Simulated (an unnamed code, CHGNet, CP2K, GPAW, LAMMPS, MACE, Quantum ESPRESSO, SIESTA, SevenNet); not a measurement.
## Quantum ESPRESSO runs on glassy 47SiO2-6Al2O3-6FeO-28MgO-6CaO-3Na2O-3K2O (mol %) (87 atoms)

Wanted: Quantum ESPRESSO inputs and outputs for glassy 47SiO2-6Al2O3-6FeO-28MgO-6CaO-3Na2O-3K2O (mol %) (87 atoms), checked against a plane-wave reference.

Main program and level: Quantum ESPRESSO 7.5; the method is named at each step.

### 1. The starting structure

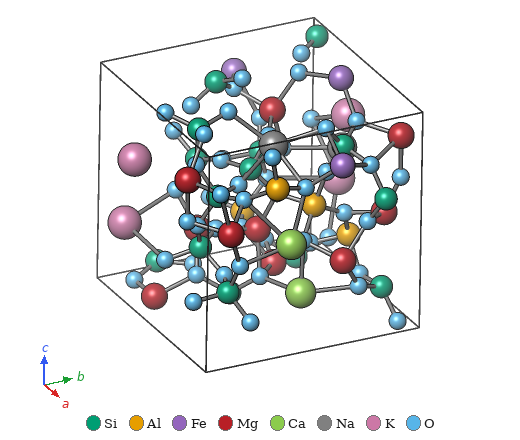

The cell as given, slightly off an axis (silicon teal, aluminium orange, iron purple, magnesium red, calcium green, sodium grey, potassium pink, oxygen blue). Bonds to atoms that aren't drawn are left out. Some periodic images of atoms are drawn too.

The cell holds 87 atoms: 15 Si, 4 Al, 2 Fe, 9 Mg, 2 Ca, 2 Na, 2 K and 51 O. Its edges and angles: a = 10.375 Å, b = 10.375 Å, c = 10.375 Å, α = 90.0°, β = 90.0°, γ = 90.0°. 87 atoms (15 Si, 4 Al, 2 Fe, 9 Mg, 2 Ca, 2 Na, 2 K, 51 O) placed at random at 2.66 g/cm³, melted at 3000 K for 20 ps at fixed volume with the Buckingham and Coulomb pair potential of Guillot and Sator (Geochim. Cosmochim. Acta 71, 1249 (2007)) with the boron terms of Wang et al. (J. Non-Cryst. Solids 498, 294 (2018)). Quenched from 3000 K to 300 K at 100 K/ps and fixed volume, held 10 ps at zero pressure.

The yardstick, on the same geometry:

```
method                                           : Kohn-Sham DFT, PBE, PAW, plane waves (unnamed code); cutoff 420 eV, Γ point, fermi-dirac smearing of 0.05 eV, spin polarised, started with 2 parallel moments, ending at 8.0 μB in the cell; PAW set soft_2
r.m.s. force component                           : 1.023 eV/Å
longest force                                    : 5.94 eV/Å
pressure                                         : 1.282 GPa
spacing of highest filled and lowest empty level : 0.3116 eV
SCF cycles                                       : 49
time                                             : 53 s on 8 threads of Arm Neoverse V2, shared host
CPU time                                         : 6.8 min
```

### 2. PBE, sssp-1.3.0-efficiency, 60/480 Ry

Method: Kohn-Sham DFT, PBE, SSSP efficiency 1.3.0 pseudopotentials, plane waves.

Input file pw.in:

```
&control
  calculation = 'scf'
  pseudo_dir = './pseudo'
  outdir = './tmp'
  disk_io = 'none'
  tprnfor = .true.
  tstress = .true.
/
&system
  ibrav = 0
  nat = 87
  ntyp = 8
  ecutwfc = 60
  ecutrho = 480
  nosym = .true.
  occupations = 'smearing'
  smearing = 'fd'
  degauss = 0.003675
  nspin = 2
  starting_magnetization(3) = 0.5
/
&electrons
  conv_thr = 4.4e-07
  electron_maxstep = 100
  mixing_beta = 0.2
  mixing_mode = 'local-TF'
  diagonalization = 'david'
/
ATOMIC_SPECIES
Si 28.085 Si.upf
Al 26.982 Al.upf
Fe1 55.845 Fe.upf
Mg 24.305 Mg.upf
Ca 40.078 Ca.upf
Na 22.990 Na.upf
K 39.098 K.upf
O 15.999 O.upf
CELL_PARAMETERS angstrom
10.37482 0.00000 0.00000
0.00000 10.37482 0.00000
0.00000 0.00000 10.37482
ATOMIC_POSITIONS crystal
Si 0.98759 0.84012 0.62640
Si 0.83118 0.90633 0.13607
Si 0.19339 0.65619 0.53304
Si 0.58060 0.18181 0.35978
Si 0.04293 0.99293 0.93341
Si 0.19732 0.35559 0.56569
Si 0.60261 0.15321 0.92321
Si 0.48581 0.37251 0.06690
Si 0.03838 0.25947 0.04157
Si 0.75789 0.75319 0.79045
Si 0.68048 0.20785 0.63348
Si 0.24271 0.80750 0.03688
Si 0.24725 0.41550 0.93215
Si 0.49403 0.45655 0.62733
Si 0.85372 0.17324 0.27137
Al 0.66029 0.67204 0.48853
Al 0.95374 0.34736 0.75925
Al 0.55689 0.89000 0.26160
Al 0.16168 0.59441 0.25585
Fe1 0.54504 0.84880 0.99052
Fe1 0.99749 0.62864 0.82910
Mg 0.29664 0.31221 0.29556
Mg 0.40187 0.61763 0.11891
Mg 0.92502 0.67556 0.34552
Mg 0.31933 0.10523 0.03228
Mg 0.48909 0.49584 0.33821
Mg 0.80918 0.99860 0.80907
Mg 0.33644 0.63600 0.79429
Mg 0.77038 0.94457 0.44906
Mg 0.96584 0.12560 0.59928
Ca 0.93475 0.42571 0.47678
Ca 0.78737 0.55015 0.16217
Na 0.52678 0.86919 0.65668
Na 0.70309 0.45404 0.83016
K 0.23452 0.00351 0.35840
K 0.32701 0.99746 0.69282
O 0.10856 0.11881 0.01339
O 0.70035 0.70818 0.65286
O 0.52620 0.04509 0.30515
O 0.80790 0.00089 0.61605
O 0.67192 0.88560 0.13137
O 0.38080 0.46935 0.99557
O 0.20185 0.25796 0.44418
O 0.19332 0.68608 0.12319
O 0.15060 0.37158 0.05305
O 0.91629 0.19572 0.41643
O 0.74094 0.10739 0.96960
O 0.57451 0.30569 0.96029
O 0.18494 0.53238 0.85068
O 0.07859 0.95397 0.57440
O 0.14452 0.86763 0.92529
O 0.82663 0.25502 0.67229
O 0.70792 0.23008 0.27575
O 0.39824 0.26001 0.13538
O 0.49692 0.53777 0.76805
O 0.08862 0.70687 0.63409
[... 27 atom lines left out ...]
O 0.90276 0.80935 0.75345
O 0.53954 0.55893 0.51327
O 0.30811 0.51250 0.26485
O 0.56729 0.47122 0.15863
K_POINTS gamma
```

Command:

```bash
$ OMP_NUM_THREADS=1 mpirun -np 4 pw.x -in pw.in > output.txt
```

Numbers of over 12 decimals in the logs are rounded to 6 here.

What it wrote:

```text
Program PWSCF
     gamma-point specific algorithms are used
     one sub-group per band group will be used
     scalapack distributed-memory algorithm (size of sub-group:  2*  2 procs)
     Parallelization info
     sticks:   dense  smooth     PW     G-vecs:    dense   smooth      PW
     Min        3671    1835    458               334535   118247   14770
     Max        3674    1840    462               334538   118250   14774
     Sum       14689    7353   1837              1338145   472993   59085
     bravais-lattice index     =            0
     lattice parameter (alat)  =      19.6056  a.u.
     unit-cell volume          =    7535.9553 (a.u.)^3
     number of atoms/cell      =           87
     number of atomic types    =            8
     number of electrons       =       484.00
     number of Kohn-Sham states=          290
     kinetic-energy cutoff     =      60.0000  Ry
     charge density cutoff     =     480.0000  Ry
     scf convergence threshold =      4.4E-07
     mixing beta               =       0.2000
     number of iterations used =            8  local-TF  mixing
     Exchange-correlation= SLA  PW   PBX  PBC
                           (   1   4   3   4   0   0   0)
     crystal axes: (cart. coord. in units of alat)
               a(1) = (   1.000000   0.000000   0.000000 )
               a(2) = (   0.000000   1.000000   0.000000 )
               a(3) = (   0.000000   0.000000   1.000000 )
     reciprocal axes: (cart. coord. in units 2 pi/alat)
               b(1) = (  1.000000  0.000000  0.000000 )
               b(2) = (  0.000000  1.000000  0.000000 )
               b(3) = (  0.000000  0.000000  1.000000 )
     PseudoPot. # 1 for Si:
     Pseudo is Ultrasoft + core correction, Zval =  4.0
     PseudoPot. # 2 for Al:
     Pseudo is Projector augmented-wave + core cor, Zval =  3.0
     PseudoPot. # 3 for Fe:
     Pseudo is Projector augmented-wave + core cor, Zval = 16.0
     PseudoPot. # 4 for Mg:
     Pseudo is Projector augmented-wave + core cor, Zval =  2.0
     PseudoPot. # 5 for Ca:
     Pseudo is Ultrasoft + core correction, Zval = 10.0
     PseudoPot. # 6 for Na:
     Pseudo is Ultrasoft, Zval =  9.0
     PseudoPot. # 7 for K :
     Pseudo is Projector augmented-wave + core cor, Zval =  9.0
     PseudoPot. # 8 for O :
     Pseudo is Projector augmented-wave + core cor, Zval =  6.0
     atomic species   valence    mass     pseudopotential
     Si                4.00    28.08500     Si( 1.00)
     Al                3.00    26.98200     Al( 1.00)
     Fe1              16.00    55.84500     Fe( 1.00)
     Mg                2.00    24.30500     Mg( 1.00)
     Ca               10.00    40.07800     Ca( 1.00)
     Na                9.00    22.99000     Na( 1.00)
     K                 9.00    39.09800     K ( 1.00)
     O                 6.00    15.99900     O ( 1.00)
     Starting magnetic structure
     atomic species   magnetization
     Si              0.000
     Al              0.000
     Fe1             0.500
     Mg              0.000
     Ca              0.000
     Na              0.000
     K               0.000
     O               0.000
     No symmetry found
   Cartesian axes
     number of k points=     1  Fermi-Dirac smearing, width (Ry)=  0.0037
                       cart. coord. in units 2pi/alat
        k(    1) = (   0.0000000   0.0000000   0.0000000), wk =   1.0000000
     Dense  grid:   669073 G-vectors     FFT dimensions: ( 144, 144, 144)
     Smooth grid:   236497 G-vectors     FFT dimensions: ( 100, 100, 100)
     Check: negative core charge=   -0.000006
     Generating pointlists ...
     new r_m :   0.0626 (alat units)  1.2264 (a.u.) for type    1
     new r_m :   0.0664 (alat units)  1.3021 (a.u.) for type    2
     new r_m :   0.0789 (alat units)  1.5471 (a.u.) for type    3
[...]
new r_m :   0.0991 (alat units)  1.9421 (a.u.) for type    7
     new r_m :   0.0626 (alat units)  1.2264 (a.u.) for type    8
     Initial potential from superposition of free atoms
     starting charge     483.9120, renormalised to     484.0000
     Starting wfcs are  388 randomized atomic wfcs
     Self-consistent Calculation
     iteration #  1     ecut=    60.00 Ry     beta= 0.20
     total energy              =   -3992.98907048 Ry
     estimated scf accuracy    <      25.06361713 Ry
     total magnetization       =    10.00 Bohr mag/cell
     absolute magnetization    =    10.27 Bohr mag/cell
     iteration #  2     ecut=    60.00 Ry     beta= 0.20
     negative rho (up, down):  0.000E+00 3.272E-04
     total energy              =   -3987.25390111 Ry
     estimated scf accuracy    <      14.78358651 Ry
     total magnetization       =    10.00 Bohr mag/cell
     absolute magnetization    =    10.19 Bohr mag/cell
     iteration #  3     ecut=    60.00 Ry     beta= 0.20
     negative rho (up, down):  0.000E+00 2.493E-04
     total energy              =   -3990.46974590 Ry
     estimated scf accuracy    <       2.39850077 Ry
     total magnetization       =     8.00 Bohr mag/cell
     absolute magnetization    =     8.05 Bohr mag/cell
[...]
negative rho (up, down):  0.000E+00 2.165E-04
[...]
total energy              =   -3990.24298487 Ry
[...]
iteration # 87     ecut=    60.00 Ry     beta= 0.20
[...]
total energy              =   -3990.24301419 Ry
     estimated scf accuracy    <       0.00000062 Ry
     total magnetization       =     8.00 Bohr mag/cell
     absolute magnetization    =     8.09 Bohr mag/cell
     iteration # 88     ecut=    60.00 Ry     beta= 0.20
[...]
Magnetic moment per site  (integrated on atomic sphere of radius R)
     atom   1 (R=0.063)  charge=  0.4740  magn=  0.0000
     atom   2 (R=0.063)  charge=  0.4639  magn=  0.0012
     atom   3 (R=0.063)  charge=  0.5027  magn=  0.0003
[...]
atom  86 (R=0.063)  charge=  4.3660  magn=  0.0005
     atom  87 (R=0.063)  charge=  4.3744  magn=  0.0006
     End of self-consistent calculation
 ------ SPIN UP ------------
          k = 0.0000 0.0000 0.0000 ( 29543 PWs)   bands (ev):
   -83.3646 -83.3284 -50.1730 -50.1110 -49.4877 -49.4079 -48.6168 -48.5464
   -47.4798 -45.3283 -35.6047 -34.5471 -26.2348 -24.4395 -19.4891 -19.3848
   -19.3268 -17.3018 -17.2746 -17.2275 -16.7033 -16.6221 -16.5508 -16.1644
[...]
12.2841  12.3895
 ------ SPIN DOWN ----------
          k = 0.0000 0.0000 0.0000 ( 29543 PWs)   bands (ev):
[...]
11.2303  11.3356  11.3818  11.4361  11.4727  11.5243  11.7138  11.7305
    11.7564  11.9170  11.9475  12.0500  12.0551  12.1683  12.2323  12.3072
    12.3274  12.4375
     the Fermi energy is     6.5340 ev
!    total energy              =   -3990.24305268 Ry
     estimated scf accuracy    <       0.00000044 Ry
     smearing contrib. (-TS)   =      -0.00176806 Ry
     internal energy E=F+TS    =   -3990.24128461 Ry
     The total energy is F=E-TS. E is the sum of the following terms:
     one-electron contribution =   -1632.85725781 Ry
     hartree contribution      =    1076.67207107 Ry
     xc contribution           =    -651.18115240 Ry
     ewald contribution        =   -1614.76241513 Ry
     one-center paw contrib.   =   -1168.11253035 Ry
     total magnetization       =     8.00 Bohr mag/cell
     absolute magnetization    =     8.09 Bohr mag/cell
     convergence has been achieved in  88 iterations
     negative rho (up, down):  0.000E+00 7.501E-05
     Forces acting on atoms (cartesian axes, Ry/au):
     atom    1 type  1   force =    -0.00535745   -0.03689536   -0.22859421
     atom    2 type  1   force =    -0.01204070   -0.04936797    0.03455343
     atom    3 type  1   force =     0.06087093   -0.01118983    0.02473536
[...]
atom   86 type  8   force =     0.06051026   -0.05971900    0.01576072
     atom   87 type  8   force =     0.00288108    0.02801752   -0.00146200
     Total force =     0.650587     Total SCF correction =     0.000607
     Computing stress (Cartesian axis) and pressure
     negative rho (up, down):  0.000E+00 7.501E-05
          total   stress  (Ry/bohr**3)                   (kbar)     P=       13.72
   0.00013369  -0.00007110  -0.00002891           19.67      -10.46       -4.25
  -0.00007110   0.00002796   0.00002559          -10.46        4.11        3.76
  -0.00002891   0.00002559   0.00011812           -4.25        3.76       17.38
     Message from routine punch:
     Nothing written, as per user request (disk_io='none')
```

Banners, paths, timers and routine set-up lines are dropped from the logs unmarked, and long logs keep their key lines alone; longer cuts are marked.

Against the reference:

```yaml
r_m_s_force_component: 1.035 eV/Å
r_m_s_difference_of_force_components: 31.43 meV/Å
longest_difference_of_force_vectors: 105.6 meV/Å
force_difference_over_r_m_s_force: 3.073 %
slope_of_forces_against_the_reference_s: 1.012
correlation_of_force_components: 0.9996
pressure: 1.372 GPa
pressure_difference: 0.0901 GPa
```

Length of the force difference by element (eV/Å):

| element | atoms | mean | most |
| --- | --- | --- | --- |
| Al | 4 | 0.048 | 0.085 |
| Ca | 2 | 0.0056 | 0.0057 |
| Fe | 2 | 0.036 | 0.043 |
| K | 2 | 0.0089 | 0.013 |
| Mg | 9 | 0.024 | 0.055 |
| Na | 2 | 0.015 | 0.021 |
| O | 51 | 0.060 | 0.11 |
| Si | 15 | 0.035 | 0.052 |

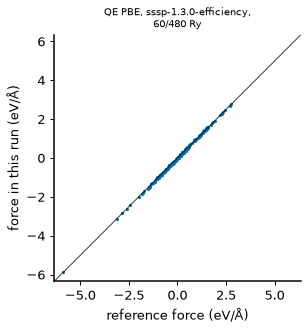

Force components against those of the reference; the line marks equality.

A closer look about Si1, which bears the longest force: 13 atoms, nearest first, numbered in the order of the input, with positions taken from that point.

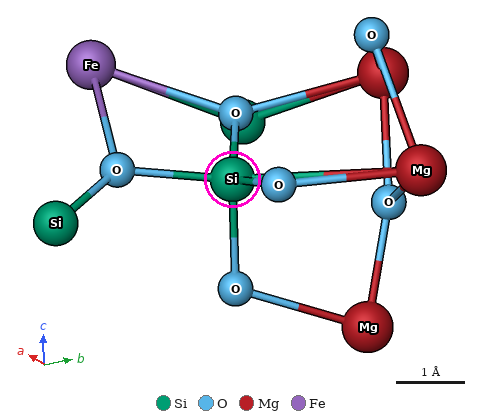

The atoms of the table, within 3.1 Å (arrows a, b, c point along x, y, z); some may hide others; the central atom is ringed.

| atom | x | y | z | distance (Å) | moment (μB) | Fx | Fy | Fz (eV/Å) |
| --- | --- | --- | --- | --- | --- | --- | --- | --- |
| Si1 | 0.00 | 0.00 | 0.00 | 0.00 | 0.00 | -0.14 | -0.95 | -5.88 |
| O50 | 0.94 | 1.18 | -0.54 | 1.61 | 0.00 | 0.96 | 1.61 | 1.07 |
| O84 | -0.88 | -0.32 | 1.32 | 1.62 | 0.03 | 0.60 | 0.36 | 2.39 |
| O59 | -0.89 | -0.41 | -1.38 | 1.69 | 0.00 | 0.09 | -0.41 | -0.15 |
| O56 | 1.05 | -1.38 | 0.08 | 1.74 | 0.02 | -2.01 | 1.49 | 2.22 |
| O40 | -1.86 | 1.67 | -0.11 | 2.50 | 0.01 | 0.22 | 1.13 | 1.47 |
| O75 | -0.03 | 2.32 | 1.87 | 2.98 | 0.00 | 1.32 | -0.89 | 0.26 |
| Mg30 | -0.23 | 2.96 | -0.28 | 2.98 | 0.00 | 0.02 | -1.36 | -0.28 |
| Si3 | 2.14 | -1.91 | -0.97 | 3.02 | 0.00 | 1.57 | -0.29 | 0.64 |
| Fe21 | 0.10 | -2.19 | 2.10 | 3.04 | 3.24 | -0.30 | -1.28 | -0.91 |
| Si10 | -2.38 | -0.90 | 1.70 | 3.06 | 0.00 | -1.09 | -3.13 | -0.22 |
| Mg29 | -2.25 | 1.08 | -1.84 | 3.10 | 0.00 | 1.42 | -0.15 | 0.53 |
| Mg27 | -1.85 | 1.64 | 1.90 | 3.12 | 0.00 | -1.06 | 1.55 | 0.24 |

Forces lie 3.1 % from the reference's; the SCF took 88 steps.

### 3. Outcome

```json
{"force difference from the reference": "QE PBE, sssp-1.3.0-efficiency, 60/480 Ry, 3.1 %"}
```

**Reading.** PBE on plane waves or a grid with other potentials, cutoffs or grids differs from the reference by 3.1 % (QE PBE, sssp-1.3.0-efficiency, 60/480 Ry) of the r.m.s. force; this holds the reference's own error, so differences of a few per cent don't tell which side is nearer the exact PBE result (QE's 60 Ry are 816 eV, against the reference's 420 eV). QE PBE, sssp-1.3.0-efficiency, 60/480 Ry needed 88 SCF steps. The potentials hold different valence shells: 556 electrons in the reference, 484 in Quantum ESPRESSO with SSSP; this bears on differences. In the spin-polarised runs the search for a state of lower energy was switched off. The quench rate of 100 K/ps is many orders above laboratory rates, so the cell is likely richer in defects and strain than a real sample. The network of bonds at the start is that of the classical potential that made the cell, and needn't be the one that DFT or experiment would give. The run was spin polarised, started with 2 parallel moments, ending at 8.0 μB in the cell; that starting order needn't be the real material's, and it bears on forces, charges and levels. With open d shells in the cell, the level spacing can be one between d levels of these ions, not the gap of the host. Without a Hubbard term or exact exchange, open shells on Fe are likely too delocalised. The electronic-structure runs sample only Γ, in a cell whose shortest periodic width is 10 Å.

[Also dropped from logs without a mark: logging warnings of Python, and SIESTA's first energy breakdown and zero terms.]

[Logs are printed without paths, hosts, clocks, repeated set-up lines and the standing remarks that a program may print on its own settings, such as how far it seeks lower states.]

[Hosts, paths, dates, database ids (printed as entryN), source tags and the programs' standing remarks are cut or masked in the printed files.]
